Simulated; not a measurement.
# EuGa4: parallel and opposed starts, part 2 of 2

Does EuGa4 prefer parallel or opposed moments?

Plane-wave spin-polarised DFT; first run at PBEsol with U = 6 eV on Eu f; each input names its own settings.

So far, largest site moment (μB): step 2 (order 1, typed as ferro +) 6.94.

The database entry behind the starting cell differs from later determinations by our own check (about 0.5 % long), so it need not match the best structure at ambient conditions.

## Step 3: Start 2: antiferro q=(0,0,1/2) +− (continued)

Level of this step: PBEsol with U = 6 eV on Eu f; plane-wave spin-polarised DFT, collinear, default PAW files, self-consistent single point.

Site moment by atom:

| atom | site moment (μB) |
| --- | --- |
| Eu1 | 6.95 |
| Eu2 | -6.95 |
| Ga3 | 0.00 |
| Ga4 | 0.00 |
| Ga5 | 0.00 |
| Ga6 | 0.00 |
| Ga7 | 0.00 |
| Ga8 | 0.00 |
| Ga9 | 0.00 |
| Ga10 | 0.00 |

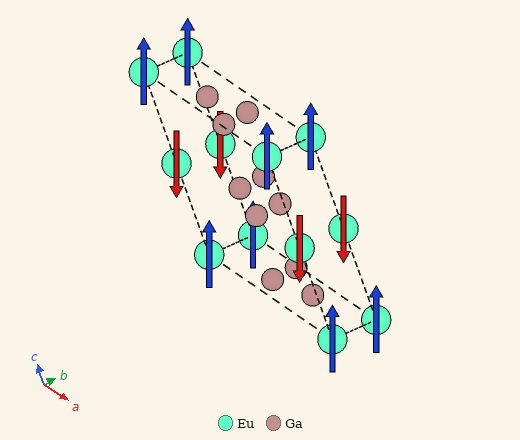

Site moment as arrows, the longest 6.95 μB. Up and down stand for the sign. Arrows give size and sign along the axis of quantisation, drawn up and down the page. The two directions have two colours. Some periodic images of atoms are drawn too.

The run ends antiferromagnetic, with moments up to 6.95 μB, 0.0591 meV an atom above the first run in free energy.

## Step 4: Run 3 (antiferro q=(0,1/2,0) +−)

This order needs a doubled cell of 10 atoms.

This run holds the same structure in another cell (b 6.205 → 12.409 Å, c 12.409 → 6.205 Å).

File input.yaml:

```yaml
crystal:
  lattice:
    - [-2.21, 2.21, 5.36]
    - [4.42, -4.42, 10.72]
    - [2.21, 2.21, -5.36]
  atoms:
    - { symbol: Eu, position: [0.0, 0.0, 0.0], spin: 7.0 }
    - { symbol: Eu, position: [0.0, 0.5, 0.0], spin: -7.0 }
    - { symbol: Ga, position: [0.75, 0.125, 0.5] }
    - { symbol: Ga, position: [0.75, 0.625, 0.5] }
    - { symbol: Ga, position: [0.25, 0.375, 0.5] }
    - { symbol: Ga, position: [0.25, 0.875, 0.5] }
    - { symbol: Ga, position: [0.38, 0.19, 0.0] }
    - { symbol: Ga, position: [0.38, 0.69, 0.0] }
    - { symbol: Ga, position: [0.62, 0.31, 0.0] }
    - { symbol: Ga, position: [0.62, 0.81, 0.0] }
magnetization:
  spin_polarized: true
kpoints:
  mp_grid: { grid: [14, 7, 14] }
hamiltonian:
  xc: pbesol
  hubbard: { sites: [{ species: Eu, l: f, u_eff: 6.0 }] }
scf:
  occupations: { method: fermi_dirac, width: 0.15 }
  lower_state_search: "off"
checkpoint:
  write: ground.run
  compress: false
  write_wavefunctions: false
  write_every: 100000
```

Run with:

```console
$ dft run input.yaml --threads 4 --pin off --max-ram 8192MiB --backend cpu --events-out ev --progress --plain --runs-dir out
```

Numbers of over 12 decimals in the logs are rounded to 6 here.

The log of the run:

```text
Eu: projections on atomic orbitals take those of the free atom [Kr 4d10] 4f7 5s2 5p6 5d0 6s2, of charge +0.00 (hamiltonian.pseudopotentials.projection_atoms); the dataset's partial waves leave at most 1.0e-3 of an orbital's norm unspanned inside its sphere
[...]
Bands: 94, of which v1, the nominal top of the filled ones, is band 69 counted from 1 (68 counted from 0)
Initial density: handed on by an earlier stage of this run
Starting moments: Σ|m| = 14 μB on 2 of 10 sites; this step starts from the density that it was given
[key lines of the parts left out:]
SCF converged after 13 iterations
Magnetization: 0.0000 μB (69.0000 up, 69.0000 down)
Free energy (F): -47278.649169 eV
Fermi energy:    10.701644 eV
```

The job ended after 5 min (4 threads of Arm Neoverse V2, shared host; peak memory 7.7 GiB).

The run was cut off at the time limit after its SCF loop had closed; no result of it is taken.

## Step 5: Order 4, typed as antiferro q=(1/2,1/2,1/2) +−

The density is converged from the given moments; the state reached depends on that start.

The cell is doubled to 10 atoms to hold this order.

This run holds the same structure in another cell (a 6.205 → 12.409 Å, b 6.205 → 10.720 Å, c 12.409 → 4.420 Å, α 138.3 → 90.0°, β 138.3 → 69.1°, γ 60.5 → 30.2°).

input.yaml, the sections that differ from step 4:

```yaml
crystal:
  lattice:
    - [-4.42, 4.42, 10.72]
    - [0.0, 0.0, 10.72]
    - [0.0, 4.42, 0.0]
  atoms:
    - { symbol: Eu, position: [0.0, 0.0, 0.0], spin: 7.0 }
    - { symbol: Eu, position: [0.5, 0.0, 0.0], spin: -7.0 }
    - { symbol: Ga, position: [0.0, 0.25, 0.5] }
    - { symbol: Ga, position: [0.5, 0.25, 0.5] }
    - { symbol: Ga, position: [0.5, 0.75, 0.5] }
    - { symbol: Ga, position: [0.0, 0.75, 0.5] }
    - { symbol: Ga, position: [0.0, 0.38, 0.0] }
    - { symbol: Ga, position: [0.5, 0.38, 0.0] }
    - { symbol: Ga, position: [0.0, 0.62, 0.0] }
    - { symbol: Ga, position: [0.5, 0.62, 0.0] }
kpoints:
  mp_grid: { grid: [7, 14, 14] }
# magnetization, hamiltonian, scf, checkpoint: as in step 4
```

The log of the run:

```text
[...]
k-point 1 ↑: bands = [... 65 lower, 9.3130, 10.0799, 10.6516, 10.8302, 11.0126, 11.4356, 11.5800, 11.9001, ... 21 higher]
  k-point 2 ↑: bands = [... 65 lower, 9.8658, 10.3278, 10.5493, 10.5766, 10.6498, 10.8262, 11.7734, 12.3519, ... 21 higher]
  k-point 143 ↓: bands = [... 65 lower, 9.2352, 9.4003, 10.2003, 10.3639, 10.9085, 10.9965, 11.1532, 11.2205, ... 21 higher]
Occupation matrices written to <dir>
[key lines of the parts left out:]
SCF converged after 15 iterations (13 of them on 92 bands)
Magnetization: 0.0000 μB (69.0000 up, 69.0000 down)
Free energy (F): -47278.655185 eV
Fermi energy:    10.700836 eV
```

Run time: 2.3 min. Hardware: 4 threads; peak memory 4.1 GiB; 9.3 min of CPU time.

The run ends antiferromagnetic, with moments up to 6.96 μB, 0.624 meV an atom below the first run in free energy.

## Step 6: The states side by side

Lowest of the starts tried; no proof of the ground state. Ranking, by row:

| typed order | final state | order kept | energy over the lowest (meV an atom) | energy (meV a magnetic atom) | largest moment (μB) | net moment (μB a cell) | atoms |
| --- | --- | --- | --- | --- | --- | --- | --- |
| antiferro q=(1/2,1/2,1/2) +- | antiferromagnetic | yes | 0 | 0 | 6.956 | 0 | 10 |
| ferro + | ferromagnetic | yes | 0.624 | 3.122 | 6.945 | 7.033 | 5 |
| antiferro q=(0,0,1/2) +- | antiferromagnetic | yes | 0.684 | 3.418 | 6.95 | 0 | 10 |

## Step 7: Results

| Item | Value |
| --- | --- |
| lowest state found | antiferromagnetic (typed antiferro q=(1/2,1/2,1/2) +−) |
| largest site moment in that state | 6.96 μB |
| net moment a cell in that state | 0 μB |
| next state | ferromagnetic, 3.12 meV a magnetic atom higher |

In words: Of the runs that finished, the antiferromagnetic state from the start «antiferro q=(1/2,1/2,1/2) +−» lies lowest, with moments up to 6.96 μB, 3.1 meV a magnetic atom below the next, a ferromagnetic state. The moments on Eu change by no more than 1 % between the orders, so they keep their size. Not in the ranking, since the run did not finish: «antiferro q=(0,1/2,0) +−».

What this leaves open: Only free energies at a smearing of 0.15 eV are compared; with states at the Fermi level the differences shift at zero width. Only 3 distinct end states were reached, which is no proof of the ground state: further patterns and wavevectors are not in the ranking. Computed site moments are spin alone, inside a sphere; measured ones hold the orbital part as well. The cell is a database entry; whether it is the phase that this substance takes at low temperature was not checked, so the results belong to this structure alone. The program's own search for lower states was off in the run that this rests on. The 4f shell is half filled, so it carries no orbital moment to first order.

Computed beside measured:

```
        quantity  measured  PBEsol with U = 6 eV on Eu f
moment (Eu) (μB)       6.4                 6.96 (+8.7 %)
```

Measured values from arxiv:1607.02239 (2016).

How well it matches: The moment is off by +8.7 %. No cell relaxation is part of this session.

[Logs and program files are shortened in this print: banners, set-up blocks, solver, clock and traceback lines can be left out without a mark of their own.]

[Logs are printed without paths, hosts, clocks, repeated set-up lines and the standing remarks that a program may print on its own settings, such as how far it seeks lower states.]

[Hosts, paths, dates, database ids (printed as entryN), source tags and the programs' standing remarks are cut or masked in the printed files.]

[Where a cell is said to come from a database of computed structures, the database is the Materials Project.]
